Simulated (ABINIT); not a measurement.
# Phonon branches of BP

BP in the cubic space group F4̄3m, with a = 4.487 Å. Frequencies computed with LDA in ABINIT by density-functional perturbation theory on 4 × 4 × 4 wavevectors (a plane-wave cutoff of 925 eV and 8 × 8 × 8 k-points), at the computed lattice constants. The density of states beside it is slightly smoothed.

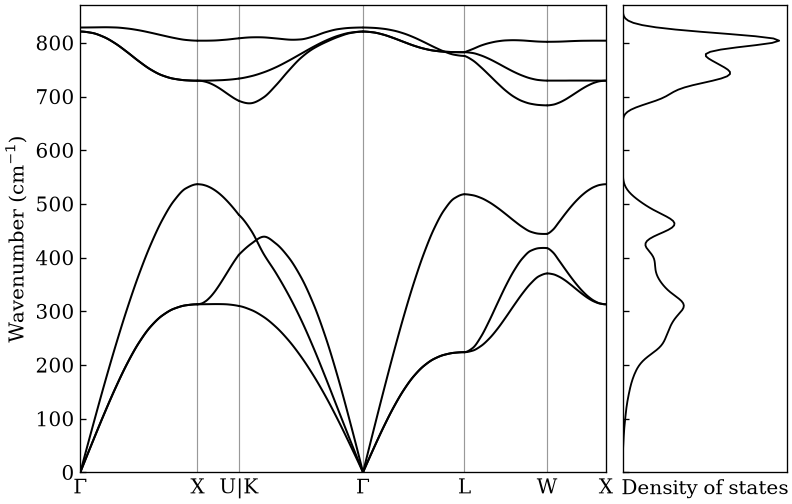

Six branches are drawn, three for each of the two atoms of the primitive cell. The highest frequency on these lines is 829 cm⁻¹, between Γ and X, about 20 % of the way from Γ. A gap from 537 to 684 cm⁻¹ parts the acoustic from the optical branches. Half of the modes lie below 537 cm⁻¹, and the density of states is highest near 804 cm⁻¹. Along Γ–X, for example, the two lowest branches coincide: they are the transverse acoustic pair, which reaches 313 cm⁻¹ at X. The slopes of the acoustic branches next to Γ give speeds of sound towards X of 7.3 km/s for the two transverse waves and 10.9 km/s for the longitudinal one.

Wall times in the study that this comes from, which may hold more runs than are used here (ABINIT, LDA, BP, 2 atoms, k-mesh 8×8×8, cutoff 34 Ha), on shared hosts:

| run | q-mesh | hardware | wall time |
| --- | --- | --- | --- |
| single point | – | 4 MPI ranks of Arm Neoverse V2 | 3 s |
| phonons by linear response | 4×4×4 | 4 MPI ranks of Arm Neoverse V2 | 22 min |
| phonon dispersion | 4×4×4 | 1 thread of Arm Neoverse V2 | 0.78 s |

Each time is that of one step. Some steps read the files of earlier runs, which need not all be listed here.
